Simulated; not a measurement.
# GeH₃O (quartet): one geometry, many settings

Aim: run GeH₃O (quartet) at one geometry under a spread of methods and options, and see what each costs and gives.

Program: an electronic-structure code, Gaussian basis. Level of theory: the settings change from run to run. These are calculated values, not measurements.

16 further runs of the same task are left out: 1 for a known fault of the program, 3 that didn't finish, 12 set aside as unsound or not needed.

## 1. What is computed

The geometry is a PBE0/def2-TZVP stationary point (not a proven minimum) of the parent state, kept for this charge and spin. No spin-orbit coupling is included. The filled d shell of Ge may be among the frozen orbitals whatever the setting's name suggests; the logs give the count.

5 atoms, charge 0, spin multiplicity 4.

Atoms are counted from 1 here; the program's logs count them from 0.

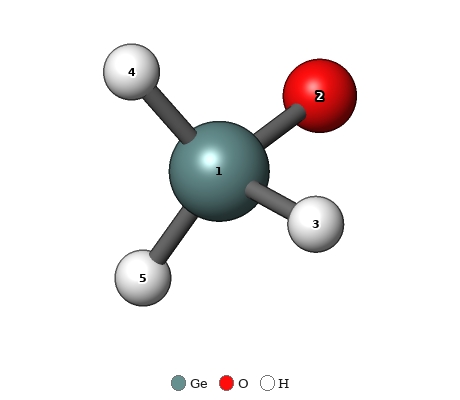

The geometry (germanium teal, oxygen red, hydrogen white); atoms are numbered from 1 in the order of the file.

As a file:

```
Ge    0.0016    0.0000    0.2983
O    -0.0156    0.0000   -1.4965
H     1.5062    0.0001    0.6139
H    -0.6865    1.2702    0.8212
H    -0.6863   -1.2703    0.8212
```

## 2. MP2 on ROHF/cc-pVDZ

Contents of in.yaml:

```yaml
crystal:
  periodic: [false, false, false]
  atoms:
    - {symbol: Ge, position_ang: [0.001596, 0.000000, 0.298312]}
    - {symbol: O, position_ang: [-0.015648, -0.000001, -1.496535]}
    - {symbol: H, position_ang: [1.506240, 0.000114, 0.613871]}
    - {symbol: H, position_ang: [-0.686530, 1.270175, 0.821236]}
    - {symbol: H, position_ang: [-0.686338, -1.270279, 0.821236]}
basis:
  gaussian: {orbitals: cc-pVDZ}
magnetization: {spin_polarized: false, initial_magnetization: 3}
correlation: {method: mp2, electrons: outside_noble_gas}
```

Command:

```console
> dft run in.yaml --threads 1 --pin off --events-out ev --progress --plain --max-ram 2393MiB
```

Log:

```text
Functional definition: HF
  name "HF"
  cite "Fock, Z. Phys. 61, 126 (1930) doi:10.1007/BF01340294"
  parent pbe
  exchange = exact_x
  correlation = 0
584 factors; integrals over basis functions are off by at most 9.9e-4 eV
mean field evaluation 1: about -58541.9458 eV, gradient 3.1e1 eV
mean field evaluation 2: about -58541.9510 eV, gradient 3.1e1 eV
mean field evaluation 4: about -58547.7520 eV, gradient 1.4e1 eV
mean field evaluation 8: about -58549.8134 eV, gradient 2.3e0 eV
mean field evaluation 16: about -58549.8445 eV, gradient 2.1e-6 eV
mean field evaluation 32: about -58549.8445 eV, gradient 1.1e-3 eV
mean field evaluation 64: about -58549.5394 eV, gradient 4.3e0 eV
mean field evaluation 96: about -58549.7159 eV, gradient 1.9e0 eV
mean field evaluation 128: about -58545.3458 eV, gradient 9.7e-1 eV
mean field evaluation 160: about -58548.9925 eV, gradient 1.4e1 eV
mean field -58549.84452121 eV, -2151.6670996443 hartree, gradient 4.5e-6 eV, S^2 3.750000; 9 other end points of the search recorded, 0 dependent functions left out
mean field evaluation 192: about -58548.4753 eV, gradient 3.6e0 eV
15 core orbitals not correlated: weight in the atoms' cores, before any rotation towards them, 0.874 or more for the frozen orbitals, at most 0.124 for the correlated occupied ones
reference -58549.84452121 eV, -2151.6670996443 hartree; 8, 5 occupied and 33, 36 virtual orbitals, 584 factors
second order -5.89626307 eV of doubles, -0.15288746 eV of singles
Total energy: -58555.89367173 eV, -2151.8894018259 hartree
```

It took 3.2 s on 1 thread of Intel Xeon 6975P-C, shared host.

## 3. BCCD(T) on ROHF/cc-pVDZ

Changes to in.yaml since step 2:

```diff
@@ -11,2 +11,4 @@
 magnetization: {spin_polarized: false, initial_magnetization: 3}
-correlation: {method: mp2, electrons: outside_noble_gas}
+correlation: {method: bccd_t, electrons: outside_noble_gas, diis_vectors: 1}
+scf: {omitted_lower_state_checks: [cluster_reference]}
+output: {forces: true}
```

The command is unchanged.

Log:

```text
Functional definition: HF
  name "HF"
  cite "Fock, Z. Phys. 61, 126 (1930) doi:10.1007/BF01340294"
  parent pbe
  exchange = exact_x
  correlation = 0
these checks for a lower state are left out or cut short: cluster_reference
584 factors; integrals over basis functions are off by at most 9.9e-4 eV
mean field evaluation 1: about -58541.9458 eV, gradient 3.1e1 eV
mean field evaluation 2: about -58541.9510 eV, gradient 3.1e1 eV
mean field evaluation 4: about -58547.7520 eV, gradient 1.4e1 eV
mean field evaluation 8: about -58549.8134 eV, gradient 2.3e0 eV
mean field evaluation 16: about -58549.8445 eV, gradient 2.1e-6 eV
mean field evaluation 32: about -58549.8445 eV, gradient 1.1e-3 eV
mean field evaluation 64: about -58549.5394 eV, gradient 4.3e0 eV
mean field evaluation 96: about -58549.7159 eV, gradient 1.9e0 eV
mean field evaluation 128: about -58545.3458 eV, gradient 9.7e-1 eV
mean field evaluation 160: about -58548.9925 eV, gradient 1.4e1 eV
mean field -58549.84452121 eV, -2151.6670996443 hartree, gradient 4.5e-6 eV, S^2 3.750000; 9 other end points of the search recorded, 0 dependent functions left out
15 core orbitals not correlated: weight in the atoms' cores, before any rotation towards them, 0.874 or more for the frozen orbitals, at most 0.124 for the correlated occupied ones
reference -58549.84452121 eV, -2151.6670996443 hartree; 8, 5 occupied and 33, 36 virtual orbitals, 584 factors
second order -5.89626307 eV of doubles, -0.15288746 eV of singles
cycle   1  -6.86463225 eV  change   -8.1e-1 eV  update   8.4e-2
cycle   2  -7.17376759 eV  change   -3.1e-1 eV  update   3.7e-2
cycle   3  -7.14781197 eV  change    2.6e-2 eV  update   3.5e-2
cycle   4  -7.20495276 eV  change   -5.7e-2 eV  update   2.5e-2
cycle   5  -7.20922423 eV  change   -4.3e-3 eV  update   2.4e-2
cycle   6  -7.23673777 eV  change   -2.8e-2 eV  update   1.5e-2
cycle   7  -7.22820712 eV  change    8.5e-3 eV  update   1.5e-2
cycle   8  -7.23616679 eV  change   -8.0e-3 eV  update   1.2e-2
cycle   9  -7.23355643 eV  change    2.6e-3 eV  update   1.2e-2
cycle  10  -7.24145993 eV  change   -7.9e-3 eV  update   8.1e-3
cycle  11  -7.23708015 eV  change    4.4e-3 eV  update   7.5e-3
cycle  12  -7.24006890 eV  change   -3.0e-3 eV  update   5.5e-3
cycle  13  -7.23795626 eV  change    2.1e-3 eV  update   5.3e-3
cycle  14  -7.23964165 eV  change   -1.7e-3 eV  update   4.1e-3
cycle  15  -7.23741416 eV  change    2.2e-3 eV  update   3.8e-3
cycle  16  -7.23876715 eV  change   -1.4e-3 eV  update   2.5e-3
cycle  17  -7.23763447 eV  change    1.1e-3 eV  update   2.4e-3
cycle  18  -7.23808009 eV  change   -4.5e-4 eV  update   1.9e-3
cycle  19  -7.23707158 eV  change    1.0e-3 eV  update   1.7e-3
cycle  20  -7.23756993 eV  change   -5.0e-4 eV  update   1.2e-3
cycle  21  -7.23694197 eV  change    6.3e-4 eV  update   1.1e-3
cycle  22  -7.23717865 eV  change   -2.4e-4 eV  update   8.4e-4
cycle  23  -7.23679690 eV  change    3.8e-4 eV  update   7.8e-4
cycle  24  -7.23695138 eV  change   -1.5e-4 eV  update   6.1e-4
cycle  25  -7.23660218 eV  change    3.5e-4 eV  update   5.5e-4
cycle  26  -7.23675404 eV  change   -1.5e-4 eV  update   4.0e-4
cycle  27  -7.23658182 eV  change    1.7e-4 eV  update   3.7e-4
cycle  28  -7.23664400 eV  change   -6.2e-5 eV  update   3.0e-4
cycle  29  -7.23648481 eV  change    1.6e-4 eV  update   2.7e-4
cycle  30  -7.23656054 eV  change   -7.6e-5 eV  update   2.1e-4
cycle  31  -7.23646186 eV  change    9.9e-5 eV  update   1.9e-4
cycle  32  -7.23650332 eV  change   -4.1e-5 eV  update   1.5e-4
cycle  33  -7.23644034 eV  change    6.3e-5 eV  update   1.4e-4
cycle  34  -7.23647283 eV  change   -3.2e-5 eV  update   1.2e-4
cycle  35  -7.23641396 eV  change    5.9e-5 eV  update   1.0e-4
cycle  36  -7.23644523 eV  change   -3.1e-5 eV  update   8.4e-5
cycle  37  -7.23641332 eV  change    3.2e-5 eV  update   7.5e-5
cycle  38  -7.23642978 eV  change   -1.6e-5 eV  update   6.6e-5
cycle  39  -7.23640137 eV  change    2.8e-5 eV  update   5.9e-5
cycle  40  -7.23641994 eV  change   -1.9e-5 eV  update   4.9e-5
cycle  41  -7.23639876 eV  change    2.1e-5 eV  update   4.3e-5
cycle  42  -7.23641052 eV  change   -1.2e-5 eV  update   3.7e-5
cycle  43  -7.23639784 eV  change    1.3e-5 eV  update   3.4e-5
cycle  44  -7.23640698 eV  change   -9.1e-6 eV  update   2.9e-5
cycle  45  -7.23639399 eV  change    1.3e-5 eV  update   2.6e-5
cycle  46  -7.23640301 eV  change   -9.0e-6 eV  update   2.2e-5
cycle  47  -7.23639487 eV  change    8.1e-6 eV  update   1.9e-5
cycle  48  -7.23639990 eV  change   -5.0e-6 eV  update   1.7e-5
cycle  49  -7.23639401 eV  change    5.9e-6 eV  update   1.5e-5
cycle  50  -7.23639894 eV  change   -4.9e-6 eV  update   1.3e-5
cycle  51  -7.23639351 eV  change    5.4e-6 eV  update   1.1e-5
cycle  52  -7.23639716 eV  change   -3.6e-6 eV  update   9.8e-6
cycle  53  -7.23639375 eV  change    3.4e-6 eV  update   8.8e-6
cycle  54  -7.23639612 eV  change   -2.4e-6 eV  update   7.9e-6
cycle  55  -7.23639311 eV  change    3.0e-6 eV  update   6.9e-6
cycle  56  -7.23639567 eV  change   -2.6e-6 eV  update   5.9e-6
cycle  57  -7.23639326 eV  change    2.4e-6 eV  update   5.1e-6
cycle  58  -7.23639496 eV  change   -1.7e-6 eV  update   4.5e-6
cycle  59  -7.23639344 eV  change    1.5e-6 eV  update   4.1e-6
cycle  60  -7.23639470 eV  change   -1.3e-6 eV  update   3.6e-6
cycle  61  -7.23639320 eV  change    1.5e-6 eV  update   3.1e-6
cycle  62  -7.23639436 eV  change   -1.2e-6 eV  update   2.7e-6
cycle  63  -7.23639343 eV  change    9.2e-7 eV  update   2.4e-6
cycle  64  -7.23639408 eV  change   -6.4e-7 eV  update   2.1e-6
cycle  65  -7.23639326 eV  change    8.1e-7 eV  update   1.9e-6
cycle  66  -7.23639394 eV  change   -6.7e-7 eV  update   1.6e-6
cycle  67  -7.23639332 eV  change    6.2e-7 eV  update   1.4e-6
cycle  68  -7.23639367 eV  change   -3.5e-7 eV  update   1.2e-6
cycle  69  -7.23639329 eV  change    3.8e-7 eV  update   1.1e-6
cycle  70  -7.23639356 eV  change   -2.7e-7 eV  update   9.7e-7
cycle  71  -7.23639325 eV  change    3.1e-7 eV  update   8.5e-7
cycle  72  -7.23639347 eV  change   -2.2e-7 eV  update   7.4e-7
cycle  73  -7.23639321 eV  change    2.6e-7 eV  update   6.5e-7
perturbative correction -0.23329955 eV, -0.0085736004 hartree
the calculation of the forces begins
Total energy: -58557.31421397 eV, -2151.9416057901 hartree
Atom 0 at     0.001596     0.000000     0.298312 Å, force    -0.527972    -0.000040     6.937054 eV/Å
Atom 1 at    -0.015648    -0.000001    -1.496535 Å, force     0.288816     0.000022    -6.596343 eV/Å
Atom 2 at     1.506240     0.000114     0.613871 Å, force     0.260188     0.000020    -0.362773 eV/Å
Atom 3 at    -0.686530     1.270175     0.821236 Å, force    -0.010526     0.129392     0.011031 eV/Å
Atom 4 at    -0.686338    -1.270279     0.821236 Å, force    -0.010506    -0.129394     0.011031 eV/Å
Dipole moment:     0.038235     0.000003    -0.275469 e Å
Checks for a lower state left out: cluster_reference
```

It took 10 s on 1 thread of Intel Xeon 6975P-C, shared host; peak memory 0.25 GiB.

From the report: correlation -7.4697 eV; largest double amplitude 0.04.

## 4. BCCD(T) on UHF/def2-SVP

Changes to in.yaml since step 3:

```diff
@@ -9,6 +9,5 @@
 basis:
-  gaussian: {orbitals: cc-pVDZ}
-magnetization: {spin_polarized: false, initial_magnetization: 3}
-correlation: {method: bccd_t, electrons: outside_noble_gas, diis_vectors: 1}
-scf: {omitted_lower_state_checks: [cluster_reference]}
+  gaussian: {orbitals: def2-SVP}
+magnetization: {spin_polarized: true, initial_magnetization: 3}
+correlation: {method: bccd_t, electrons: outside_noble_gas}
 output: {forces: true}
```

The command is unchanged.

Log:

```text
Functional definition: HF
  name "HF"
  cite "Fock, Z. Phys. 61, 126 (1930) doi:10.1007/BF01340294"
  parent pbe
  exchange = exact_x
  correlation = 0
595 factors; integrals over basis functions are off by at most 1.3e-3 eV
mean field evaluation 1: about -58538.9207 eV, gradient 1.2e1 eV
mean field evaluation 2: about -58538.9464 eV, gradient 1.2e1 eV
mean field evaluation 4: about -58541.2945 eV, gradient 4.3e0 eV
mean field evaluation 8: about -58541.8188 eV, gradient 5.6e-1 eV
mean field evaluation 16: about -58541.8297 eV, gradient 2.9e-6 eV
mean field evaluation 32: about -58540.9343 eV, gradient 6.2e0 eV
mean field evaluation 64: about -58533.9160 eV, gradient 2.1e1 eV
mean field evaluation 96: about -58538.7141 eV, gradient 3.8e0 eV
mean field evaluation 128: about -58540.3594 eV, gradient 8.9e-2 eV
mean field evaluation 160: about -58539.5975 eV, gradient 2.8e-2 eV
mean field evaluation 192: about -58537.9020 eV, gradient 7.3e0 eV
mean field evaluation 224: about -58539.5013 eV, gradient 1.5e-1 eV
mean field evaluation 256: about -58539.5978 eV, gradient 5.8e-4 eV
mean field -58541.82966637 eV, -2151.3725591616 hartree, gradient 2.9e-6 eV, S^2 3.763376; 10 other end points of the search recorded, 0 dependent functions left out
determinant -58541.82966637 eV, -2151.3725591616 hartree, with singles and doubles -58548.89277830 eV, -2151.6321237376 hartree
determinant -58540.36005714 eV, -2151.3185520186 hartree, with singles and doubles -58547.34730385 eV, -2151.5753285990 hartree
determinant -58540.29991166 eV, -2151.3163417132 hartree, with singles and doubles -58547.27325065 eV, -2151.5726071941 hartree
determinant -58539.59776570 eV, -2151.2905383250 hartree, with singles and doubles -58546.90766524 eV, -2151.5591721781 hartree
determinant -58539.11277950 eV, -2151.2727154107 hartree, with singles and doubles -58546.49112487 eV, -2151.5438646020 hartree
15 core orbitals not correlated: weight in the atoms' cores, before any rotation towards them, 0.856 or more for the frozen orbitals, at most 0.142 for the correlated occupied ones
reference -58541.82966637 eV, -2151.3725591616 hartree; 8, 5 occupied and 38, 41 virtual orbitals, 595 factors
second order -5.82223721 eV of doubles, -0.00000000 eV of singles
cycle   1  -7.02722237 eV  change    3.6e-2 eV  update   3.2e-2
cycle   2  -7.03308545 eV  change   -5.9e-3 eV  update   7.6e-3
cycle   3  -7.02672566 eV  change    6.4e-3 eV  update   5.1e-3
cycle   4  -7.02529995 eV  change    1.4e-3 eV  update   3.3e-3
cycle   5  -7.02609164 eV  change   -7.9e-4 eV  update   2.1e-3
cycle   6  -7.02504094 eV  change    1.1e-3 eV  update   1.3e-3
cycle   7  -7.02489183 eV  change    1.5e-4 eV  update   5.9e-4
cycle   8  -7.02483771 eV  change    5.4e-5 eV  update   3.6e-4
cycle   9  -7.02479729 eV  change    4.0e-5 eV  update   2.6e-4
cycle  10  -7.02472287 eV  change    7.4e-5 eV  update   2.0e-4
cycle  11  -7.02474985 eV  change   -2.7e-5 eV  update   1.2e-4
cycle  12  -7.02477441 eV  change   -2.5e-5 eV  update   6.1e-5
cycle  13  -7.02478544 eV  change   -1.1e-5 eV  update   3.6e-5
cycle  14  -7.02478004 eV  change    5.4e-6 eV  update   2.0e-5
cycle  15  -7.02478544 eV  change   -5.4e-6 eV  update   1.2e-5
cycle  16  -7.02478888 eV  change   -3.4e-6 eV  update   6.9e-6
cycle  17  -7.02479176 eV  change   -2.9e-6 eV  update   4.0e-6
cycle  18  -7.02479175 eV  change    6.6e-9 eV  update   2.5e-6
cycle  19  -7.02479175 eV  change    2.6e-9 eV  update   1.7e-6
cycle  20  -7.02479139 eV  change    3.6e-7 eV  update   9.4e-7
cycle  21  -7.02479131 eV  change    7.4e-8 eV  update   5.4e-7
perturbative correction -0.24864735 eV, -0.0091376216 hartree
the calculation of the forces begins
Total energy: -58549.10310503 eV, -2151.6398531024 hartree
Atom 0 at     0.001596     0.000000     0.298312 Å, force    -0.558810    -0.000043     6.503321 eV/Å
Atom 1 at    -0.015648    -0.000001    -1.496535 Å, force     0.306416     0.000023    -5.967182 eV/Å
Atom 2 at     1.506240     0.000114     0.613871 Å, force     0.249808     0.000019    -0.429414 eV/Å
Atom 3 at    -0.686530     1.270175     0.821236 Å, force     0.001286     0.093903    -0.053362 eV/Å
Atom 4 at    -0.686338    -1.270279     0.821236 Å, force     0.001300    -0.093902    -0.053362 eV/Å
Dipole moment:     0.041315     0.000003    -0.248226 e Å
```

Wall time 11 s (1 thread of Intel Xeon 6975P-C, shared host); peak memory 0.3 GiB.

From the report: ⟨S²⟩ of the determinant 3.763 (pure quartet: 3.75); correlation -7.2734 eV; largest double amplitude 0.04.

## 5. MP2 on UHF/cc-pVDZ

Changes to in.yaml since step 4:

```diff
@@ -9,5 +9,6 @@
 basis:
-  gaussian: {orbitals: def2-SVP}
+  gaussian: {orbitals: cc-pVDZ}
 magnetization: {spin_polarized: true, initial_magnetization: 3}
-correlation: {method: bccd_t, electrons: outside_noble_gas}
+correlation: {method: mp2, electrons: outside_noble_gas}
+scf: {lower_state_search: full}
 output: {forces: true}
```

The command is unchanged.

Log:

```text
Functional definition: HF
  name "HF"
  cite "Fock, Z. Phys. 61, 126 (1930) doi:10.1007/BF01340294"
  parent pbe
  exchange = exact_x
  correlation = 0
584 factors; integrals over basis functions are off by at most 9.9e-4 eV
mean field evaluation 1: about -58547.2625 eV, gradient 1.2e1 eV
mean field evaluation 2: about -58547.2672 eV, gradient 1.2e1 eV
mean field evaluation 4: about -58549.5796 eV, gradient 4.1e0 eV
mean field evaluation 8: about -58550.0653 eV, gradient 1.4e-1 eV
mean field evaluation 16: about -58549.1998 eV, gradient 6.2e0 eV
mean field evaluation 32: about -58549.4983 eV, gradient 5.5e0 eV
mean field evaluation 64: about -58544.1340 eV, gradient 8.3e0 eV
mean field evaluation 96: about -58550.0659 eV, gradient 3.6e-3 eV
mean field evaluation 128: about -58550.0659 eV, gradient 5.7e-3 eV
mean field -58550.06585193 eV, -2151.6752333984 hartree, gradient 2.2e-6 eV, S^2 3.762661; 12 other end points of the search recorded, 0 dependent functions left out
15 core orbitals not correlated: weight in the atoms' cores, before any rotation towards them, 0.844 or more for the frozen orbitals, at most 0.154 for the correlated occupied ones
reference -58550.06585193 eV, -2151.6752333984 hartree; 8, 5 occupied and 33, 36 virtual orbitals, 584 factors
second order -5.81653232 eV of doubles, -0.00000000 eV of singles
the calculation of the forces begins
Total energy: -58555.88238425 eV, -2151.8889870186 hartree
Atom 0 at     0.001596     0.000000     0.298312 Å, force    -0.419177    -0.000032     8.371168 eV/Å
Atom 1 at    -0.015648    -0.000001    -1.496535 Å, force     0.243980     0.000019    -7.963662 eV/Å
Atom 2 at     1.506240     0.000114     0.613871 Å, force    -0.034425    -0.000003    -0.345176 eV/Å
Atom 3 at    -0.686530     1.270175     0.821236 Å, force     0.104815    -0.054474    -0.031165 eV/Å
Atom 4 at    -0.686338    -1.270279     0.821236 Å, force     0.104807     0.054490    -0.031165 eV/Å
Dipole moment:     0.032809     0.000003    -0.420526 e Å
```

It took 2.4 s on 1 thread of Intel Xeon 6975P-C, shared host.

From the report: ⟨S²⟩ of the determinant 3.763 (pure quartet: 3.75).

## 6. MP2 on UHF/cc-pVDZ

Changes to in.yaml since step 5:

```diff
@@ -9,6 +9,5 @@
 basis:
-  gaussian: {orbitals: cc-pVDZ}
+  gaussian: {orbitals: cc-pVDZ, fitting: {mean_field: def2-universal-jkfit}, point_charges: [{charge: 1.00, position_ang: [4.677, -0.981, 0.538]}]}
 magnetization: {spin_polarized: true, initial_magnetization: 3}
 correlation: {method: mp2, electrons: outside_noble_gas}
-scf: {lower_state_search: full}
 output: {forces: true}
```

The command is unchanged.

Log:

```text
Functional definition: HF
  name "HF"
  cite "Fock, Z. Phys. 61, 126 (1930) doi:10.1007/BF01340294"
  parent pbe
  exchange = exact_x
  correlation = 0
397 factors; integrals over basis functions are off by at most 3.7e-1 eV
mean field evaluation 1: about -58547.6795 eV, gradient 1.1e1 eV
mean field evaluation 2: about -58549.3413 eV, gradient 7.8e0 eV
mean field evaluation 4: about -58550.0939 eV, gradient 1.4e0 eV
mean field evaluation 8: about -58550.1753 eV, gradient 2.2e-3 eV
mean field evaluation 16: about -58549.2692 eV, gradient 6.6e0 eV
mean field evaluation 32: about -58549.8162 eV, gradient 3.3e0 eV
mean field -58550.17530806 eV, -2151.6792558370 hartree, gradient 1.9e-6 eV, S^2 3.762853; 6 other end points of the search recorded, 0 dependent functions left out
15 core orbitals not correlated: weight in the atoms' cores, before any rotation towards them, 0.858 or more for the frozen orbitals, at most 0.140 for the correlated occupied ones
reference -58550.17530806 eV, -2151.6792558370 hartree; 8, 5 occupied and 33, 36 virtual orbitals, 397 factors
second order -5.79725861 eV of doubles, -0.00000000 eV of singles
the calculation of the forces begins
Total energy: -58555.97256667 eV, -2151.8923011615 hartree
Atom 0 at     0.001596     0.000000     0.298312 Å, force    -0.473201    -0.034735     8.566080 eV/Å
Atom 1 at    -0.015648    -0.000001    -1.496535 Å, force     0.011794     0.059588    -8.213366 eV/Å
Atom 2 at     1.506240     0.000114     0.613871 Å, force     0.174788    -0.030671    -0.209154 eV/Å
Atom 3 at    -0.686530     1.270175     0.821236 Å, force     0.197951    -0.085034    -0.125918 eV/Å
Atom 4 at    -0.686338    -1.270279     0.821236 Å, force     0.186327     0.060698    -0.070933 eV/Å
Dipole moment:    -0.227754     0.043078    -0.457386 e Å
```

Run time: 0.99 s. Hardware: 1 thread of Intel Xeon 6975P-C, shared host.

From the report: ⟨S²⟩ of the determinant 3.763 (pure quartet: 3.75).

(Part 1 of 2 ends here.)
